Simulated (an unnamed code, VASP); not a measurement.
# Cross-check of Ca (Calcium) between VASP and the unnamed code, part 2 of 2

One calculation is typed for both programs; each brings its own data sets and cutoff. How far apart do they land?  The structure shown is frame 72 of VASP's trajectory.

VASP 6.6.1 and the unnamed code.

So far: The structure; VASP: dynamics, PBEsol.

### 3. The unnamed code: single point, PBEsol

Level of this step: the unnamed code beside VASP: Kohn-Sham DFT, plane waves, PBEsol (unnamed code).

The unnamed code runs on its default PAW (the set named soft_2) files.

The same cell, functional, mesh and smearing now go to the unnamed code, which takes its cutoff from its data sets.

File input.yaml:

```yaml
crystal:
  lattice:
    - [0.0, 8.251404, 8.251404]
    - [8.251404, 0.0, 8.251404]
    - [11.00187, 11.00187, 0.0]
  atoms:
    - { symbol: Ca, position: [0.9011748788, 0.1792880339, 0.9930877205] }
    - { symbol: Ca, position: [0.9635411137, 0.0164407172, 0.2623665795] }
    - { symbol: Ca, position: [0.9447380106, 0.9869356779, 0.5544625595] }
    - { symbol: Ca, position: [0.1114622433, 0.2353621275, 0.683130686] }
    - { symbol: Ca, position: [0.2538621306, 0.3979164031, 0.8480659197] }
    - { symbol: Ca, position: [0.872121096, 0.4388170183, 0.0763386133] }
    - { symbol: Ca, position: [0.9516846466, 0.33861092, 0.4970441843] }
    - { symbol: Ca, position: [0.9274148981, 0.520118152, 0.7595695095] }
    - { symbol: Ca, position: [0.1235438236, 0.5979621165, 0.0036399267] }
    - { symbol: Ca, position: [0.9483160684, 0.6887859327, 0.2547495108] }
    - { symbol: Ca, position: [0.9650175897, 0.678473627, 0.4875807476] }
    - { symbol: Ca, position: [0.0573351517, 0.9460620883, 0.7983169679] }
    - { symbol: Ca, position: [0.267161746, 0.0988269996, 0.0659611957] }
    - { symbol: Ca, position: [0.3016099442, 0.9267361651, 0.3211304533] }
    - { symbol: Ca, position: [0.3121389402, 0.0121682928, 0.5189570955] }
    - { symbol: Ca, position: [0.6216323913, 0.9043406431, 0.6262671709] }
    - { symbol: Ca, position: [0.5036953105, 0.2489629038, 0.0199339294] }
    - { symbol: Ca, position: [0.1158767041, 0.2975963242, 0.2534152376] }
    - { symbol: Ca, position: [0.309003898, 0.4002202534, 0.4568407916] }
    - { symbol: Ca, position: [0.3514693378, 0.1001991297, 0.7924111537] }
    - { symbol: Ca, position: [0.1900119664, 0.8681535288, 0.9977180697] }
    - { symbol: Ca, position: [0.277672624, 0.722473533, 0.2208945388] }
    - { symbol: Ca, position: [0.2482009122, 0.6593402771, 0.5775769937] }
    - { symbol: Ca, position: [0.3822024712, 0.6698153429, 0.7413442442] }
    - { symbol: Ca, position: [0.780955944, 0.8816895888, 0.0498191671] }
    - { symbol: Ca, position: [0.6196388518, 0.0088612193, 0.2701165802] }
    - { symbol: Ca, position: [0.6826074084, 0.2188613598, 0.382650813] }
    - { symbol: Ca, position: [0.6660157471, 0.0789247503, 0.7977930116] }
    - { symbol: Ca, position: [0.5175399847, 0.5940821101, 0.918760947] }
    - { symbol: Ca, position: [0.5099077684, 0.4042760481, 0.1806606513] }
    - { symbol: Ca, position: [0.5558930335, 0.3418813332, 0.5865813721] }
    - { symbol: Ca, position: [0.7261944755, 0.3766733516, 0.7475680043] }
    - { symbol: Ca, position: [0.557843853, 0.7904309376, 0.9967137405] }
    - { symbol: Ca, position: [0.6256936395, 0.6010563778, 0.2888948879] }
    - { symbol: Ca, position: [0.6379114391, 0.673485991, 0.4955016738] }
    - { symbol: Ca, position: [0.9377682877, 0.7255995465, 0.8300766142] }
hamiltonian:
  xc: pbesol
  pseudopotentials: { kind: paw }
kpoints:
  mp_grid: { grid: [2, 2, 2] }
scf:
  occupations: { method: fermi_dirac, width: 0.0259 }
  n_extra_bands: 13
output:
  forces: true
  stress: true
  eigenvalues: true
```

On the command line:

```
> dft run input.yaml --threads 8 --pin off --max-ram 18432MiB --backend cpu --events-out ev --progress --plain --runs-dir out
```

Numbers of over 12 decimals in the logs are rounded to 6 here.

What it wrote:

```text
scf.n_extra_bands = 13 over 180 filled bands (N_el = 360.0): the run solves 193 bands
Engine: dft, aarch64-unknown-linux-gnu
Pseudopotentials: kind: paw
Pseudopotential: Ca, paw, valence charge 10, recommended cutoff 420 eV (normal), Ca.paw
Functional definition: PBEsol
  exchange = pbesol_x
  correlation = pbesol_c
Crystal: 36 atoms, lattice volume = 1498.139 Å³
Basis set: ecut = 420 eV, 29319 PW (Γ), exchange–correlation on 160×160×216 points (8 copies of the dense FFT grid, shifted against one another)
Bands: 193, of which v1, the nominal top of the filled ones, is band 180 counted from 1 (179 counted from 0)
Symmetry: 1 space group operations
Space group: P1 (ITA 1), of the structure as read, at distance tolerance 1.1e-4 Å
k-points: 8
Non-local potential: Ca, projectors of the file, l = 0: 3, l = 1: 2, l = 2: 2
PAW form: soft (Blöchl's): semilocal exchange-correlation on the pseudo side does not see the compensation charge
PAW frozen core: Ca, regenerated for the run's functional, and the local potential with it (the file was generated under x = pbe(κ = 0.804, μ = 0.219515), c = pbe(β = 0.066725))
PAW one-centre angular grid: Ca, 110 points (default); XC on 64 Gauss nodes
Initial density: superposition of atomic densities (neutral atoms: chi_scale 0, normalization atom), corrected by the library's trained network
Initial wavefunctions: pseudopotential atomic-orbital guess
Functional: x = pbesol(κ = 0.804, μ = 0.123457), c = pbesol(β = 0.046)
SCF iter   1: F=—  HF=-64567.544709 eV  |F-HF|=—  |Δ(HF+E_count)|=         —  Δρ=2.51e-3  dr2=2.15e-1  ethr=1.77e-3  ⟨swp⟩=8.9  Hψ=6993  notcnv=0
preconditioner: auto → Kerker (q_TF=auto, 2.151 Å⁻¹)  [metal: Δε(μ)=0.008 eV  Ē_g=1.542 eV  σ=0.026 eV  W_gap=0.07  n_scr=242 (ndim 8)  ℏωp=8.1 eV  f_vac=0.000  D(μ)=57.74/eV (n_scr^D=454)]
SCF iter   2: F=—  HF=-64567.547460 eV  |F-HF|=—  |Δ(HF+E_count)|=   2.75e-3  Δρ=1.28e-3  dr2=5.14e-2  ethr=5.97e-5  ⟨swp⟩=3.5  Hψ=2366  notcnv=0
SCF iter   3: F=—  HF=-64567.540409 eV  |F-HF|=—  |Δ(HF+E_count)|=   7.05e-3  Δρ=3.41e-4  dr2=4.54e-3  ethr=1.43e-5  ⟨swp⟩=3.0  Hψ=3122  notcnv=0
SCF iter   4: F=—  HF=-64567.540001 eV  |F-HF|=—  |Δ(HF+E_count)|=   4.08e-4  Δρ=1.02e-4  dr2=4.37e-4  ethr=1.26e-6  ⟨swp⟩=2.0  Hψ=1791  notcnv=0
SCF iter   5: F=—  HF=-64567.539965 eV  |F-HF|=—  |Δ(HF+E_count)|=   3.59e-5  Δρ=3.24e-5  dr2=4.13e-5  ethr=1.21e-7  ⟨swp⟩=2.4  Hψ=1853  notcnv=0
SCF iter   6: F=—  HF=-64567.540811 eV  |F-HF|=—  |Δ(HF+E_count)|=   8.47e-4  Δρ=1.05e-5  dr2=6.19e-6  ethr=1.15e-8  ⟨swp⟩=3.0  Hψ=1891  notcnv=0
SCF iter   7: F=—  HF=-64567.540811 eV  |F-HF|=—  |Δ(HF+E_count)|=   2.60e-7  Δρ=3.19e-6  dr2=4.41e-7  ethr=1.72e-9  ⟨swp⟩=2.8  Hψ=1763  notcnv=0
SCF iter   8: F=-64567.540811 eV  HF=-64567.540811 eV  |F-HF|=3.52e-8  |Δ(HF+E_count)|=   1.28e-8  Δρ=1.06e-6  dr2=5.56e-8  ethr=2.78e-11  ⟨swp⟩=10.2  Hψ=7140  notcnv=0
SCF 1 converged in 8 iterations: F = -64567.540811 eV  dr2 = 5.56e-8
  greatest PAW one-centre occupation: 0.996 electrons in one spin orbital (limit 2), on the Ca atom at site 3 (counted from 0), in its partial waves of l = 0
SCF converged after 8 iterations
Free energy (F): -64567.540811 eV
Harris-Foulkes:  -64567.540811 eV  (|F-HF|=3.52e-8)
Internal energy: -64567.412640 eV  (E = F + TS)
E sigma→0 (E₀):  -64567.476726 eV
Entropy (-TS):   -0.128170 eV (-3.560 meV/atom)
Fermi energy:    4.939608 eV
--- Per-component energies (eV) ---
  E_band       = -6270.120396
  E_kinetic    = 9926.411881
  E_local      = -31132.792159  (includes V_loc(G=0)·N_el)
  E_nonlocal   = 2333.176947
  E_hartree    = 10497.661496
  E_xc         = -4835.040711
  E_vxc        = -6058.186756  (∫ρ·V_xc dr)
  E_paw        = -30122.799056  (= ΣΔE_a)
  E_vpaw       = -2334.054820  (= ΣTr[D̂ρ^β])
  E_aug_tail   = -0.000207  (compensation charges beyond the density's cutoff)
  E_ewald      = -21238.307427
  E_core_change = 4.276596  (= ΣΔE_core)
  E_smearing   = -0.128170  (= −TS)
  E_closure    = -0.000000  (closes the sum)
  Σ components = -64567.540811   (vs F -64567.540811, Δ=0.00e0)
--- Forces (eV/Å), atoms counted from 1 ---
  atom   1  Ca     0.06536858    -0.36207120    -0.06023396
  atom   2  Ca    -0.38182876     0.04423192    -0.05367177
  atom   3  Ca    -0.05226133    -0.19587276     0.11206815
  atom   4  Ca     0.31135736    -0.10561222     0.15087862
  atom   5  Ca    -0.24008427    -0.15203837    -0.05210182
  atom   6  Ca    -0.02263754     0.11846576    -0.11031060
  atom   7  Ca     0.12030862     0.05274285    -0.08783013
  atom   8  Ca     0.09610300    -0.07459454    -0.25331428
  atom   9  Ca     0.05269286     0.51629739    -0.03346897
  atom  10  Ca    -0.21730882     0.02122894     0.03584077
  atom  11  Ca     0.10113625     0.11315255     0.04300050
  atom  12  Ca     0.19108350    -0.17415742     0.04755711
  atom  13  Ca    -0.22054909    -0.22215656    -0.03937950
  atom  14  Ca    -0.13617557     0.18378422     0.12989267
  atom  15  Ca     0.10705902    -0.12776064     0.11137586
  atom  16  Ca    -0.08711700     0.14221748    -0.16699945
  atom  17  Ca     0.00993176    -0.09193540    -0.24887149
  atom  18  Ca    -0.19459667    -0.14874312     0.03937230
  atom  19  Ca    -0.09132734    -0.00652738     0.22227293
  atom  20  Ca    -0.15337720     0.06094369    -0.05878190
  atom  21  Ca     0.00136034    -0.00996331    -0.14834320
  atom  22  Ca     0.19496297     0.30866535    -0.27704983
  atom  23  Ca    -0.07710760    -0.05799551    -0.11394960
  atom  24  Ca     0.10321435    -0.16172493     0.10102271
[...]
atom  29  Ca    -0.05805862     0.04844681     0.32192504
  atom  30  Ca    -0.18947338     0.12561554    -0.05859075
  atom  31  Ca     0.19395358     0.08512563     0.15025283
  atom  32  Ca     0.06848564    -0.08714322     0.08781099
  atom  33  Ca     0.02620023     0.34180446     0.19531592
  atom  34  Ca     0.05787674    -0.06007387    -0.05685690
  atom  35  Ca     0.00917575    -0.12303190     0.02703215
  atom  36  Ca     0.12202513    -0.14019720     0.01967016
  max |Σ_I F_I| component: 1.95e-5 eV/Å
--- Stress (GPa, compression-positive) ---
        1.122664       0.148933       0.223849
        0.148933      -0.384686      -0.653201
        0.223849      -0.653201       0.286684
  P = ⅓ Tr σ = 0.3416 GPa (3.416 kbar)
--- Band table (eV; the first three rows and the last of 8) ---
  k-point 0: bands = [... 176 lower, 4.7938, 4.8178, 4.8573, 4.9388, 4.9860, 5.0274, 5.0553, 5.0796, ... 9 higher]
  k-point 1: bands = [... 176 lower, 4.8913, 4.9084, 4.9483, 4.9649, 5.0262, 5.0449, 5.0794, 5.1161, ... 9 higher]
  k-point 2: bands = [... 176 lower, 4.8021, 4.8249, 4.8856, 4.9462, 4.9631, 4.9778, 5.0324, 5.0752, ... 9 higher]
  k-point 7: bands = [... 176 lower, 4.7494, 4.7804, 4.8076, 4.8857, 4.9121, 4.9163, 4.9739, 5.0032, ... 9 higher]
```

It took 40 s on 8 threads of Arm Neoverse N1, shared host; peak memory 9.2 GiB.

The run ends at a pressure of 0.34 GPa, with forces up to 0.52 eV/Å.

### 4. Side by side

Known differences besides the PAW data sets themselves: the data sets hold 360 valence electrons in the unnamed code (default PAW (the set named soft_2) files) and 288 in VASP; the cutoff is 420 eV in the unnamed code and 220 eV in VASP (PREC = Normal, projectors in real space); the unnamed code makes its cores anew for this functional, VASP keeps those of its PBE data sets; VASP leaves aspherical gradient terms in its spheres out (LASPH is not set), the unnamed code keeps them. Total energies have different zeros and are not compared.

Forces on 10 of the 36 atoms, picked by the larger force of the two programs (eV/Å; atoms numbered as in POSCAR):

```csv
atom,"unnamed code x, y, z","VASP x, y, z"
Ca1,"0.065, -0.362, -0.060","0.064, -0.359, -0.059"
Ca2,"-0.382, 0.044, -0.054","-0.389, 0.050, -0.053"
Ca4,"0.311, -0.106, 0.151","0.310, -0.112, 0.156"
Ca5,"-0.240, -0.152, -0.052","-0.244, -0.155, -0.058"
Ca8,"0.096, -0.075, -0.253","0.092, -0.077, -0.255"
Ca9,"0.053, 0.516, -0.033","0.063, 0.523, -0.043"
Ca13,"-0.221, -0.222, -0.039","-0.217, -0.220, -0.047"
Ca22,"0.195, 0.309, -0.277","0.202, 0.314, -0.280"
Ca29,"-0.058, 0.048, 0.322","-0.055, 0.047, 0.326"
Ca33,"0.026, 0.342, 0.195","0.033, 0.350, 0.197"
```

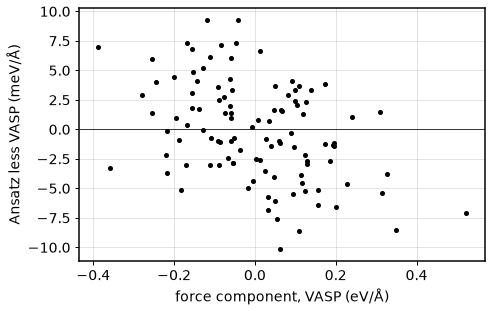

Difference of the force components against their size.

The forces differ by 4.2 meV/Å r.m.s., which is 2.7 % of the r.m.s. force of 0.16 eV/Å (both taken over all components).

### 5. Summary of results

```yaml
r_m_s_force_difference_single_point_pbesol: 4.2 meV/Å
```

The r.m.s. force difference is 4.2 meV/Å (single point, PBEsol), within the 12 meV/Å picked in this series as the mark of a large difference. Differences of this kind measure data sets and numerical settings, not the functional's error against experiment.

[Lines on the potential files, build, host, timing and source positions are cut from VASP's logs without a mark.]

[Logs are printed without paths, hosts, clocks, repeated set-up lines and the standing remarks that a program may print on its own settings, such as how far it seeks lower states.]

[Hosts, paths, dates, database ids (printed as entryN), source tags and the programs' standing remarks are cut or masked in the printed files.]
